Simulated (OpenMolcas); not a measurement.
## Multiconfigurational calculation for Ni⁴⁺

Ni⁴⁺, among 2 point charges of −3 e at 2.04 Å, linear (D∞h), whose field is part of the energies. Computed at this level: state-averaged SS-CASPT2, IPEA shift 0.25, imaginary shift 0.1 hartree, closed shells 3s 3p correlated, active space 6 electrons in the shell 3d, basis ANO-RCC-VTZP, DKH2 scalar Hamiltonian, spin-orbit coupling by RASSI with atomic mean-field integrals (OpenMolcas).

### Summary

```
                                 quantity                                                                 value
                                  outcome                                                             converged
      energy of the lowest spin-free term                                                   −1521.77561 hartree
    energy of the lowest spin-orbit level                                                   −1521.77962 hartree
                CASPT2 correlation energy                                                       −0.4571 hartree
largest spread among components of a term                                                             28.5 cm⁻¹
                  lowest reference weight                                                                 0.951
                                 hardware  1 thread of Arm Neoverse V1, 24 GiB of memory available, shared host
                                wall time                                                                  12 s
```

### Remarks

Limits: point charges lack covalency, field too small at true ligand charges; small active space favours high spin, ground spin may be wrong.

### Input file
```
&GATEWAY
Coord
1

Ni 0.0 0.0 0.0
Basis=ANO-RCC-VTZP
Group=XYZ
NoMove
AngMom=0.0 0.0 0.0
AMFI
XField
1 Angstrom 0
0.000000 0.000000 2.040000 -3.000000
&SEWARD
&RASSCF
FileOrb=start.orb
Symmetry=1
Spin=5
nActEl=6 0 0
Inactive=3 6
Ras2=5 0
CIRoot=5 5 1
SDav=5
CIMx=300
Iter=120 100
PrWF=0.3
OrbListing=Nothing
MaxOrb=0
>>> COPY $Project.JobIph JOB001
&RASSCF
FileOrb=start.orb
Symmetry=1
Spin=3
nActEl=6 0 0
Inactive=3 6
Ras2=5 0
CIRoot=45 45 1
SDav=45
CIMx=300
Iter=120 100
PrWF=0.3
OrbListing=Nothing
MaxOrb=0
>>> COPY $Project.JobIph JOB002
&RASSCF
FileOrb=start.orb
Symmetry=1
Spin=1
nActEl=6 0 0
Inactive=3 6
Ras2=5 0
CIRoot=50 50 1
SDav=50
CIMx=300
Iter=120 100
PrWF=0.3
OrbListing=Nothing
MaxOrb=0
>>> COPY $Project.JobIph JOB003
&RASSI
NrOfJobIphs=3 5 45 50
1 2 3 4 5
1 2 3 4 5 6 7 8 9 10 11 12 13 14 15 16 17 18 19 20 21 22 23 24 25 26 27
28 29 30 31 32 33 34 35 36 37 38 39 40 41 42 43 44 45
1 2 3 4 5 6 7 8 9 10 11 12 13 14 15 16 17 18 19 20 21 22 23 24 25 26 27
28 29 30 31 32 33 34 35 36 37 38 39 40 41 42 43 44 45 46 47 48 49 50
IphNames
JOB001
JOB002
JOB003
EJob
SpinOrbit
DIPRint=1.0
SOCoupling=1000.0
Subsets=2
Property=9
'ANGMOM' 1 'ANGMOM' 2 'ANGMOM' 3 'MLTPL  1' 1 'MLTPL  1' 2 'MLTPL  1' 3
'AMFI' 1 'AMFI' 2 'AMFI' 3
SOProperty=3
'ANGMOM' 1 'ANGMOM' 2 'ANGMOM' 3
>>> COPY JOB001 $Project.JobIph
&CASPT2
Multistate=5 1 2 3 4 5
NoMult
Frozen=2 3
IPEA=0.25
Imaginary=0.1
MaxIter=60
WThr=0.0 0.3 0.05
PrWF=0.5
NoMix
>>> COPY JOB002 $Project.JobIph
&CASPT2
Multistate=45 1 2 3 4 5 6 7 8 9 10 11 12 13 14 15 16 17 18 19 20 21 22
23 24 25 26 27 28 29 30 31 32 33 34 35 36 37 38 39 40 41 42 43 44 45
NoMult
Frozen=2 3
IPEA=0.25
Imaginary=0.1
MaxIter=60
WThr=0.0 0.3 0.05
PrWF=0.5
NoMix
>>> COPY JOB003 $Project.JobIph
&CASPT2
Multistate=50 1 2 3 4 5 6 7 8 9 10 11 12 13 14 15 16 17 18 19 20 21 22
23 24 25 26 27 28 29 30 31 32 33 34 35 36 37 38 39 40 41 42 43 44 45 46
47 48 49 50
NoMult
Frozen=2 3
IPEA=0.25
Imaginary=0.1
MaxIter=60
WThr=0.0 0.3 0.05
PrWF=0.5
NoMix
```

The file start.orb holds starting orbitals from an earlier step. A driver script formed the levels outside the program, from RASSI's spin-orbit matrix and the CASPT2 energies (for multi-state variants, the effective Hamiltonian), averaged over the components of each term or state. The log and the time are those of the CASPT2 step.

Run as:
```bash
OMP_NUM_THREADS=1 MOLCAS_MEM=1689 MOLCAS_PROJECT=a pymolcas a.inp > a.log  # once for each step of the input, in one work folder
```

### The program's output (extracts)
```
--- CASPT2 ---
Orbital specifications:
      -----------------------

      Symmetry species                           1   2
                                                ag  au
      Frozen orbitals                            2   3
      Inactive orbitals                          1   3
      Active orbitals                            5   0
      Secondary orbitals                        22  23
      Deleted orbitals                           0   0
      Number of basis functions                 30  29
Type of calculation                        SS-CASPT2
      Fock operator                              state-specific
      IPEA shift                                 0.25
      Real shift                                 0.00
      Imaginary shift                            0.10
      The input orbitals will be transformed to quasi-canonical
Reference energy:       -1521.3184956089
      E2 (Non-variational):      -0.4570665811
      Shift correction:          -0.0000460371
      E2 (Variational):          -0.4571126182
      Total energy:           -1521.7756082270
      Residual norm:              0.0000006173
      Reference weight:           0.96084
      Contributions to the CASPT2 correlation energy
      Active & Virtual Only:         -0.1245344828
      One Inactive Excited:          -0.2338395116
      Two Inactive Excited:          -0.0986925867
Reference energy:       -1521.3184956089
      E2 (Non-variational):      -0.4570688756
      Shift correction:          -0.0000460394
      E2 (Variational):          -0.4571149150
      Total energy:           -1521.7756105238
      Residual norm:              0.0000006173
      Reference weight:           0.96084
      Contributions to the CASPT2 correlation energy
      Active & Virtual Only:         -0.1245365712
      One Inactive Excited:          -0.2338397177
      Two Inactive Excited:          -0.0986925867
::    CASPT2 Root  1     Total energy:  -1521.77560823
::    CASPT2 Root  2     Total energy:  -1521.77561052
::    CASPT2 Root  3     Total energy:  -1521.73846614
::    CASPT2 Root  4     Total energy:  -1521.73846614
::    CASPT2 Root  5     Total energy:  -1521.72211765
--- CASPT2 ---
Orbital specifications:
      -----------------------

      Symmetry species                           1   2
                                                ag  au
      Frozen orbitals                            2   3
      Inactive orbitals                          1   3
      Active orbitals                            5   0
      Secondary orbitals                        22  23
      Deleted orbitals                           0   0
      Number of basis functions                 30  29
Type of calculation                        SS-CASPT2
      Fock operator                              state-specific
      IPEA shift                                 0.25
      Real shift                                 0.00
      Imaginary shift                            0.10
      The input orbitals will be transformed to quasi-canonical
Reference energy:       -1521.1766911626
      E2 (Non-variational):      -0.4674107372
      Shift correction:          -0.0000467421
      E2 (Variational):          -0.4674574794
      Total energy:           -1521.6441486419
      Residual norm:              0.0000002162
      Reference weight:           0.95982
      Contributions to the CASPT2 correlation energy
      Active & Virtual Only:         -0.1285231458
      One Inactive Excited:          -0.2431648923
      Two Inactive Excited:          -0.0957226991
Reference energy:       -1521.1766911626
      E2 (Non-variational):      -0.4674107927
      Shift correction:          -0.0000467422
      E2 (Variational):          -0.4674575349
      Total energy:           -1521.6441486975
      Residual norm:              0.0000002162
      Reference weight:           0.95982
      Contributions to the CASPT2 correlation energy
      Active & Virtual Only:         -0.1285231640
      One Inactive Excited:          -0.2431649123
      Two Inactive Excited:          -0.0957227164
::    CASPT2 Root  1     Total energy:  -1521.64414864
::    CASPT2 Root  2     Total energy:  -1521.64414870
::    CASPT2 Root  3     Total energy:  -1521.64221105
::    CASPT2 Root  4     Total energy:  -1521.64162582
::    CASPT2 Root  5     Total energy:  -1521.64162582
::    CASPT2 Root  6     Total energy:  -1521.64011577
::    CASPT2 Root  7     Total energy:  -1521.64021790
::    CASPT2 Root  8     Total energy:  -1521.63781452
::    CASPT2 Root  9     Total energy:  -1521.63780040
::    CASPT2 Root 10     Total energy:  -1521.63603971
::    CASPT2 Root 11     Total energy:  -1521.63303181
::    CASPT2 Root 12     Total energy:  -1521.63303180
::    CASPT2 Root 13     Total energy:  -1521.61660075
::    CASPT2 Root 14     Total energy:  -1521.61660075
::    CASPT2 Root 15     Total energy:  -1521.62416622
::    CASPT2 Root 16     Total energy:  -1521.62416797
::    CASPT2 Root 17     Total energy:  -1521.61875959
::    CASPT2 Root 18     Total energy:  -1521.61876011
::    CASPT2 Root 19     Total energy:  -1521.61562298
::    CASPT2 Root 20     Total energy:  -1521.61562298
::    CASPT2 Root 21     Total energy:  -1521.60851809
::    CASPT2 Root 22     Total energy:  -1521.61079844
::    CASPT2 Root 23     Total energy:  -1521.60227478
::    CASPT2 Root 24     Total energy:  -1521.60227479
::    CASPT2 Root 25     Total energy:  -1521.59886778
::    CASPT2 Root 26     Total energy:  -1521.59886658
::    CASPT2 Root 27     Total energy:  -1521.59028493
::    CASPT2 Root 28     Total energy:  -1521.59028326
::    CASPT2 Root 29     Total energy:  -1521.58336095
::    CASPT2 Root 30     Total energy:  -1521.58341111
--- CASPT2 ---
Orbital specifications:
      -----------------------

      Symmetry species                           1   2
                                                ag  au
      Frozen orbitals                            2   3
      Inactive orbitals                          1   3
      Active orbitals                            5   0
      Secondary orbitals                        22  23
      Deleted orbitals                           0   0
      Number of basis functions                 30  29
Type of calculation                        SS-CASPT2
      Fock operator                              state-specific
      IPEA shift                                 0.25
      Real shift                                 0.00
      Imaginary shift                            0.10
      The input orbitals will be transformed to quasi-canonical
Reference energy:       -1521.1172020700
      E2 (Non-variational):      -0.4691511014
      Shift correction:          -0.0000479535
      E2 (Variational):          -0.4691990549
      Total energy:           -1521.5864011249
      Residual norm:              0.0000001688
      Reference weight:           0.95969
      Contributions to the CASPT2 correlation energy
      Active & Virtual Only:         -0.1280923246
      One Inactive Excited:          -0.2503694256
      Two Inactive Excited:          -0.0906893512
Reference energy:       -1521.1158898080
      E2 (Non-variational):      -0.4691107999
      Shift correction:          -0.0000477864
      E2 (Variational):          -0.4691585864
      Total energy:           -1521.5850483944
      Residual norm:              0.0000001672
      Reference weight:           0.95973
      Contributions to the CASPT2 correlation energy
      Active & Virtual Only:         -0.1279263642
      One Inactive Excited:          -0.2507490365
      Two Inactive Excited:          -0.0904353992
::    CASPT2 Root  1     Total energy:  -1521.58640112
::    CASPT2 Root  2     Total energy:  -1521.58504839
::    CASPT2 Root  3     Total energy:  -1521.58504839
::    CASPT2 Root  4     Total energy:  -1521.58005514
::    CASPT2 Root  5     Total energy:  -1521.58005618
::    CASPT2 Root  6     Total energy:  -1521.57541191
::    CASPT2 Root  7     Total energy:  -1521.57541491
::    CASPT2 Root  8     Total energy:  -1521.57525609
::    CASPT2 Root  9     Total energy:  -1521.57526282
::    CASPT2 Root 10     Total energy:  -1521.55676353
::    CASPT2 Root 11     Total energy:  -1521.55678791
::    CASPT2 Root 12     Total energy:  -1521.56040117
::    CASPT2 Root 13     Total energy:  -1521.56039245
::    CASPT2 Root 14     Total energy:  -1521.56424937
::    CASPT2 Root 15     Total energy:  -1521.56424937
::    CASPT2 Root 16     Total energy:  -1521.56462725
::    CASPT2 Root 17     Total energy:  -1521.55970403
::    CASPT2 Root 18     Total energy:  -1521.55970704
::    CASPT2 Root 19     Total energy:  -1521.55171809
::    CASPT2 Root 20     Total energy:  -1521.55171809
::    CASPT2 Root 21     Total energy:  -1521.53469455
::    CASPT2 Root 22     Total energy:  -1521.53469455
::    CASPT2 Root 23     Total energy:  -1521.55273496
::    CASPT2 Root 24     Total energy:  -1521.53511291
::    CASPT2 Root 25     Total energy:  -1521.53511291
::    CASPT2 Root 26     Total energy:  -1521.52800669
::    CASPT2 Root 27     Total energy:  -1521.52800817
::    CASPT2 Root 28     Total energy:  -1521.51212615
::    CASPT2 Root 29     Total energy:  -1521.51214158
::    CASPT2 Root 30     Total energy:  -1521.49972229
```

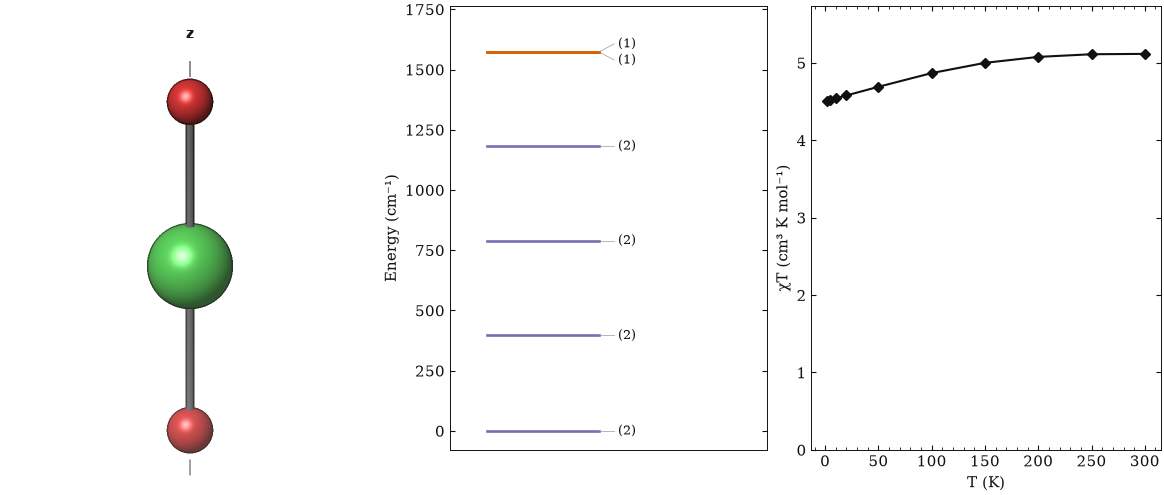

*Ni⁴⁺ (3d⁶) among 2 point charges of −3 e at 2.04 Å, arranged as: linear (D∞h), with its levels and susceptibility. Labels give the representation in O, Td, D4 or D3 as the site allows (double group for half-integer spin) where it could be assigned and, in brackets, the degeneracy; spin-free states, where drawn, share the zero of the spin-orbit levels. Powder susceptibility by Van Vleck's formula.*

The ground level is doubly degenerate, 100 % from states of spin multiplicity 5. Its principal g values are 0.00, 0.00 and 12.00, easy-axis. The next level lies at 396 cm⁻¹. χT is 4.51 cm³ K mol⁻¹ at 2 K and 5.12 at 300 K, an effective moment of 6.40 μB.
